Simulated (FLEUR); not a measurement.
## GdS: which magnetic order is lowest

Does GdS prefer parallel or opposed moments?

Method: PBEsol with U = 6.7 eV, J = 0.7 eV on Gd f; all-electron FLAPW, Dirac cores, scalar-relativistic bands, in FLEUR MaX-R8.1.

### 1. The starting structure

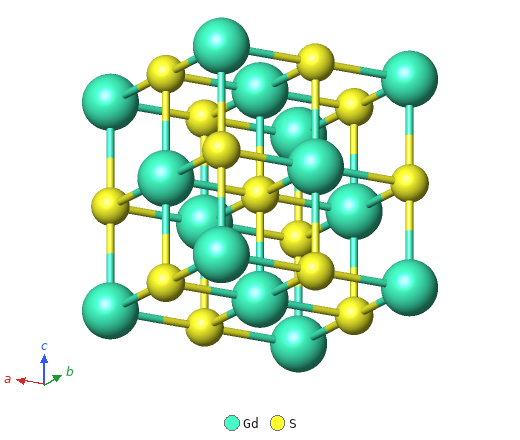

Start, viewed from a free direction; gadolinium teal, sulfur yellow. This picture shows the conventional cell, with its axes. Some periodic images of atoms are drawn too.

As a file:

```xyz
2
Lattice="0.0000 2.7956 2.7956 2.7956 0.0000 2.7956 2.7956 2.7956 0.0000" Properties=species:S:1:pos:R:3 pbc="T T T"
Gd    0.0000    0.0000    0.0000
S     2.7956    2.7956    2.7956
```

The cell comes from a database of computed structures and need not be the stable phase.

### 2. Order 1, typed as ferro +

The parallel start comes first: it shows whether parallel moments hold. A Hubbard U acts on the open shell, since semilocal functionals spread its electrons too much.

The file n_mmp_mat seeds the f occupations with whole cubic orbitals by Hund's first rule, so that the U acts from the first pass. inpgen writes inp.xml from crystal.txt; cutoffs, mixing, functional, smearing and local orbitals are then set in the file. The k list default-1 (kpts.xml, not shown) is a Γ-centred 6×6×6 mesh; where the ranks do not divide the number of points, some are split in two of half the weight.

The input, inp.xml:

```
<?xml version="1.0" encoding="UTF-8" standalone="no"?>
<fleurInput fleurInputVersion="0.39">
   <comment>
      GdS
   </comment>
   <calculationSetup>
      <cutoffs Kmax="3.69" Gmax="11.1" GmaxXC="11.1" numbands="0"/>
      <scfLoop itmax="130" minDistance="0.0001" maxIterBroyd="15" imix="Anderson" alpha="0.05" precondParam="0.0" spinf="2.0" sdNocoIR="T"/>
      <coreElectrons ctail="T" frcor="F" kcrel="0" coretail_lmax="0"/>
      <xcFunctional name="PBEs" relativisticCorrections="F"/>
      <magnetism jspins="2"/>
      <soc l_soc="F" theta="0.0" phi="0.0" spav="F"/>
      <expertModes spex="0" secvar="F"/>
      <geometryOptimization l_f="F" forcealpha="1.0" forcemix="BFGS" epsdisp="0.00001" epsforce="0.00001"/>
      <ldaU l_linMix="F" mixParam="0.05" spinf="1.0"/>
   </calculationSetup>
   <cell>
      <bzIntegration valenceElectrons="24.0" mode="hist" fermiSmearingEnergy="0.00293995">
         <kPointListSelection listName="default-1"/>
         <xi:include xmlns:xi="http://www.w3.org/2001/XInclude" href="kpts.xml"> </xi:include>
      </bzIntegration>
      <xi:include xmlns:xi="http://www.w3.org/2001/XInclude" href="sym.xml"> </xi:include>
      <bulkLattice scale="1.0">
         <bravaisMatrix>
            <row-1>    0.0000000000000000     5.2829153233779733     5.2829153233779733</row-1>
            <row-2>    5.2829153233779733     0.0000000000000000     5.2829153233779733</row-2>
            <row-3>    5.2829153233779733     5.2829153233779733     0.0000000000000000</row-3>
         </bravaisMatrix>
      </bulkLattice>
   </cell>
   <atomSpecies>
      <species name="Gadolinium7.000" element="Gd" atomicNumber="64">
         <mtSphere radius="2.8" gridPoints="925" logIncrement="0.014"/>
         <atomicCutoffs lmax="10" lnonsphr="8"/>
         <electronConfig flipSpins="F">
            <coreConfig>(1s1/2) (2s1/2) (2p1/2) (2p3/2) (3s1/2) (3p1/2) (3p3/2) (4s1/2) (3d3/2) (3d5/2) (4p1/2) (4p3/2) (4d3/2) (4d5/2)</coreConfig>
            <valenceConfig>(5s1/2) (5p1/2) (5p3/2) (6s1/2) (4f5/2) (4f7/2) (5d3/2) (5d5/2)</valenceConfig>
            <stateOccupation state="(4f5/2)" spinUp="2.5" spinDown="0.5"/>
            <stateOccupation state="(4f7/2)" spinUp="4.0" spinDown="0.0"/>
            <stateOccupation state="(5d3/2)" spinUp="0.4" spinDown="0.0"/>
            <stateOccupation state="(5d5/2)" spinUp="0.6" spinDown="0.0"/>
         </electronConfig>
         <energyParameters s="6" p="6" d="5" f="4"/>
         <ldaU l="3" U="6.7" J="0.7" l_amf="F"/>
         <lo type="SCLO" l="0" n="5" eDeriv="0"/>
         <lo type="SCLO" l="1" n="5" eDeriv="0"/>
      </species>
      <species name="Sulfur (S)" element="S" atomicNumber="16">
         <mtSphere radius="2.03" gridPoints="671" logIncrement="0.017"/>
         <atomicCutoffs lmax="8" lnonsphr="6"/>
         <electronConfig flipSpins="F">
            <coreConfig>(1s1/2) (2s1/2) (2p1/2) (2p3/2)</coreConfig>
            <valenceConfig>(3s1/2) (3p1/2) (3p3/2)</valenceConfig>
            <stateOccupation state="(3p1/2)" spinUp="0.666667" spinDown="0.666667"/>
            <stateOccupation state="(3p3/2)" spinUp="1.333333" spinDown="1.333333"/>
         </electronConfig>
         <energyParameters s="3" p="3" d="3" f="4"/>
      </species>
   </atomSpecies>
   <atomGroups>
      <atomGroup species="Gadolinium7.000">
         <relPos label="                   1">.0000000000 .0000000000 .0000000000</relPos>
         <force calculate="T" relaxXYZ="TTT"/>
      </atomGroup>
      <atomGroup species="Sulfur (S)">
         <relPos label="                   2">1.000/2.000 1.000/2.000 1.000/2.000</relPos>
         <force calculate="T" relaxXYZ="TTT"/>
      </atomGroup>
   </atomGroups>
   <output dos="F" band="F" slice="F">
      <bandDOS minEnergy="-.5*Htr" maxEnergy="0.5*Htr" sigma="0.015" storeEVData="T"/>
      <plotting iplot="0" polar="F">
         <plot TwoD="T" vec1="  1.0  0.0  0.0" vec2="  0.0  1.0  0.0" vec3="  0.0  0.0  1.0" zero="  0.0  0.0  0.0" file="plot"/>
      </plotting>
      <moessbauerParams electricFieldGradient="F" isomerShift="F" coreHyperfine="F" valenceHyperfine="F"/>
   </output>
</fleurInput>
```

The input, crystal.txt:

```
GdS
&input film=F cartesian=F /
0.00000000000  2.79559839630  2.79559839630
2.79559839630  0.00000000000  2.79559839630
2.79559839630  2.79559839630  0.00000000000
1.8897261246
1.0 1.0 1.0

2
64 0.00000000000  0.00000000000  0.00000000000 : 7.000
16 0.50000000000  0.50000000000  0.50000000000

&kpt div1=6 div2=6 div3=6 gamma=T /
```

Started as:

```console
$ OMP_NUM_THREADS=1 inpgen -f crystal.txt > inpgen.log  # inp.xml is then edited as shown
$ OMP_NUM_THREADS=1 mpirun -n 4 fleur_MPI > fleur.log
```

The log of the run:

```text
Welcome to FLEUR        (www.flapw.de)
      MaX-Release 8.1          (www.max-centre.eu)

 ========== k-point set info ==========
 Selected k-point list: default-1
 k-point list type: mesh
 6 x 6 x 6
 Number of k points: 16

 ------------Calculation Setup---------------------------
 Number of MPI-tasks      :            4
 Number of PE/node        :            4
 Number of OMP-threads    :            1
 k-points in parallel     :            4
 pe's per k-point         :            1
 No of k-point loops      :            4
 Eigenvalue solver        :       lapack
 Number of basis functions:          274
 Approximate size of matrices (H+S) per k-point:         0.001 GB
 --------------------------------------------------------
 Iteration:     1   Distance:      23.45319338 me/bohr^3
 Iteration:     2   Distance:      22.41992428 me/bohr^3
 Iteration:     3   Distance:       7.01738053 me/bohr^3
 Iteration:     4   Distance:       3.19201191 me/bohr^3
 Iteration:     5   Distance:       1.29360005 me/bohr^3
 Iteration:     6   Distance:       0.26324735 me/bohr^3
 Iteration:     7   Distance:       0.25640949 me/bohr^3
 Iteration:     8   Distance:       0.07878569 me/bohr^3
 Iteration:     9   Distance:       0.04041977 me/bohr^3
 Iteration:    10   Distance:       0.01610321 me/bohr^3
 Iteration:    11   Distance:       0.00247108 me/bohr^3
 Iteration:    12   Distance:       0.00153780 me/bohr^3
 Iteration:    13   Distance:       0.00028620 me/bohr^3
 Iteration:    14   Distance:       0.00024217 me/bohr^3
 Iteration:    15   Distance:       0.00002441 me/bohr^3

 ********************************************************************
 Run finished successfully
 Stop message:
   all done
 ********************************************************************

--- out.xml (last complete iteration) ---
<iteration numberForCurrentRun="   15" overallNumber="   15">
         [... left out ...]
         <bandgap value="0.0000000000" units="eV"/>
         <sumValenceSingleParticleEnergies value="-3.5675863705" units="Htr"/>
         <FermiEnergy value="0.3786057933" units="Htr"/>
         <valenceDensity>
            <mtCharges spin="1">
               <mtCharge atomType="1" total="11.5886807" s="1.0684827" p="2.9984294" d="0.5276141" f="6.9878095"/>
               <mtCharge atomType="2" total="2.0073919" s="0.6862906" p="1.2919123" d="0.0277511" f="0.0011868"/>
            </mtCharges>
            <mtCharges spin="2">
               <mtCharge atomType="1" total="4.5237631" s="1.0610746" p="2.9759849" d="0.4202626" f="0.0599563"/>
               <mtCharge atomType="2" total="2.0476267" s="0.6911879" p="1.3303649" d="0.0249714" f="0.0009324"/>
            </mtCharges>
            <spinDependentCharge spin="1" total="15.5431303" interstitial="1.9470577" mtSpheres="13.5960726"/>
            <spinDependentCharge spin="2" total="8.4568697" interstitial="1.8854799" mtSpheres="6.5713898"/>
            <totalCharge value="24.0000000000"/>
         </valenceDensity>
         [... left out ...]
         <allElectronCharges>
            <spinDependentCharge spin="1" total="43.5431303" interstitial="1.9471720" mtSpheres="41.5959583"/>
            <spinDependentCharge spin="2" total="36.4568697" interstitial="1.8855956" mtSpheres="34.5712741"/>
            <totalCharge value="79.9999999871"/>
         </allElectronCharges>
         <magneticMomentsInMTSpheres units="muBohr">
            <globalMagMoment atomType="1" vec="0.00000   0.00000   7.06492"/>
            <localMagMoment atomType="1" vec="0.00000   0.00000   7.06492"/>
            <globalMagMoment atomType="2" vec="0.00000   0.00000  -0.04023"/>
            <localMagMoment atomType="2" vec="0.00000   0.00000  -0.04023"/>
         </magneticMomentsInMTSpheres>
         <moessbauerParams unitsHFF="kG" unitsIS="e/bohr^3" unitsEFG="Htr/bohr^2">
         </moessbauerParams>
         <totalEnergy value="   -11675.4353904066" units="Htr">
            <sumOfEigenvalues value="    -7160.2015537236">
               <coreElectrons value="-7156.6339673531"/>
               <valenceElectrons value="-3.5675863705"/>
            </sumOfEigenvalues>
            <densityCoulombPotentialIntegral value="-19499.4629587036"/>
            <densityEffectivePotentialIntegral value="-19856.7176319658"/>
            <chargeDenXCDenIntegral value="-271.6212638552"/>
            <FockExchangeEnergyValence value="0.0000000000"/>
            <FockExchangeEnergyCore value="0.0000000000"/>
            <atomTypeDependentContributions atomType="1">
               <electronNucleiInteractionDifferentMTs value="13840.7058952917"/>
               <MadelungTerm value="-30.8426096804"/>
            </atomTypeDependentContributions>
            <atomTypeDependentContributions atomType="2">
               <electronNucleiInteractionDifferentMTs value="470.3054098719"/>
               <MadelungTerm value="-9.5139332099"/>
            </atomTypeDependentContributions>
            <dftUCorrection value="-0.7691226121"/>
            <tkbTimesEntropy value="0.0004469498"/>
            <freeEnergy value="-11675.4358373564"/>
            <extrapolationTo0K value="-11675.4356138815"/>
         </totalEnergy>
         <ldaUDensityMatrix>
            <densityMatrixFor spin="1" atomType="1" uIndex="1" l="3" U="6.70000000" J="0.70000000">
               (+0.99919,+0.00000) (+0.00000,+0.00000) (+0.00000,+0.00000) (+0.00000,+0.00000) (+0.00193,+0.00000) (+0.00000,+0.00000) (+0.00000,+0.00000)
               (+0.00000,+0.00000) (+0.99617,+0.00000) (+0.00000,+0.00000) (+0.00000,+0.00000) (+0.00000,+0.00000) (+0.00054,+0.00000) (+0.00000,+0.00000)
               (+0.00000,+0.00000) (+0.00000,+0.00000) (+0.99820,+0.00000) (+0.00000,+0.00000) (+0.00000,+0.00000) (+0.00000,+0.00000) (+0.00193,+0.00000)
               (+0.00000,+0.00000) (+0.00000,+0.00000) (+0.00000,+0.00000) (+1.00069,+0.00000) (+0.00000,+0.00000) (+0.00000,+0.00000) (+0.00000,+0.00000)
               (+0.00193,+0.00000) (+0.00000,+0.00000) (+0.00000,+0.00000) (+0.00000,+0.00000) (+0.99820,+0.00000) (+0.00000,+0.00000) (+0.00000,+0.00000)
               (+0.00000,+0.00000) (+0.00054,+0.00000) (+0.00000,+0.00000) (+0.00000,+0.00000) (+0.00000,+0.00000) (+0.99617,+0.00000) (+0.00000,+0.00000)
               (+0.00000,+0.00000) (+0.00000,+0.00000) (+0.00193,+0.00000) (+0.00000,+0.00000) (+0.00000,+0.00000) (+0.00000,+0.00000) (+0.99919,+0.00000)
            </densityMatrixFor>
            <densityMatrixFor spin="2" atomType="1" uIndex="1" l="3" U="6.70000000" J="0.70000000">
               (+0.01045,+0.00000) (+0.00000,+0.00000) (+0.00000,+0.00000) (+0.00000,+0.00000) (+0.00413,+0.00000) (+0.00000,+0.00000) (+0.00000,+0.00000)
               (+0.00000,+0.00000) (+0.00438,+0.00000) (+0.00000,+0.00000) (+0.00000,+0.00000) (+0.00000,+0.00000) (+0.00073,+0.00000) (+0.00000,+0.00000)
               (+0.00000,+0.00000) (+0.00000,+0.00000) (+0.00832,+0.00000) (+0.00000,+0.00000) (+0.00000,+0.00000) (+0.00000,+0.00000) (+0.00413,+0.00000)
               (+0.00000,+0.00000) (+0.00000,+0.00000) (+0.00000,+0.00000) (+0.01365,+0.00000) (+0.00000,+0.00000) (+0.00000,+0.00000) (+0.00000,+0.00000)
               (+0.00413,+0.00000) (+0.00000,+0.00000) (+0.00000,+0.00000) (+0.00000,+0.00000) (+0.00832,+0.00000) (+0.00000,+0.00000) (+0.00000,+0.00000)
               (+0.00000,+0.00000) (+0.00073,+0.00000) (+0.00000,+0.00000) (+0.00000,+0.00000) (+0.00000,+0.00000) (+0.00438,+0.00000) (+0.00000,+0.00000)
               (+0.00000,+0.00000) (+0.00000,+0.00000) (+0.00413,+0.00000) (+0.00000,+0.00000) (+0.00000,+0.00000) (+0.00000,+0.00000) (+0.01045,+0.00000)
            </densityMatrixFor>
         </ldaUDensityMatrix>
         <ldaUDensityMatrixConvergence>
            <distance spin="1" distance="0.000000"/>
            <distance spin="2" distance="0.000001"/>
         </ldaUDensityMatrixConvergence>
         <densityConvergence units="me/bohr^3">
            <chargeDensity spin="1" distance="0.0000113186"/>
            <chargeDensity spin="2" distance="0.0000200212"/>
            <overallChargeDensity distance="0.0000214985"/>
            <spinDensity distance="0.0000244076"/>
         </densityConvergence>
      </iteration>
```

It took 9.7 s on 4 MPI ranks of Intel Xeon Platinum 8488C (Sapphire Rapids), shared host; peak memory 0.24 GiB.

Spin moment in the muffin-tin sphere by atom:

| atom | spin moment in the muffin-tin sphere (μB) |
| --- | --- |
| Gd1 | 7.06 |
| S2 | -0.04 |

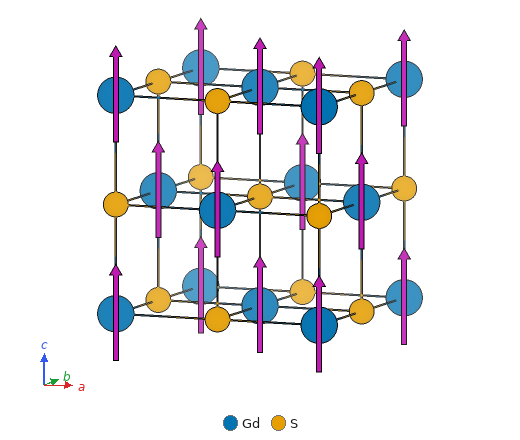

Spin moment in the muffin-tin sphere as arrows, the longest 7.06 μB. Up and down stand for the sign. Arrows give size and sign along the axis of quantisation, drawn up and down the page. Some periodic images of atoms are drawn too.

Read from the output:

```yaml
free_energy: -317704.7942 eV
program_s_band_gap_on_this_mesh_in_a_metal_only_a_level_spacing: 0 eV
magnetization: 7.086 μB
final_state: ferromagnetic
```

After 15 cycles the largest moment stands at 7.06 μB.

(Part 1 of 3 ends here.)

[Logs and program files are shortened in this print: banners, set-up blocks, solver, clock and traceback lines can be left out without a mark of their own.]

[Logs are printed without paths, hosts, clocks, repeated set-up lines and the standing remarks that a program may print on its own settings, such as how far it seeks lower states.]

[Hosts, paths, dates, database ids (printed as entryN), source tags and the programs' standing remarks are cut or masked in the printed files.]

[Where a cell is said to come from a database of computed structures, the database is the Materials Project.]
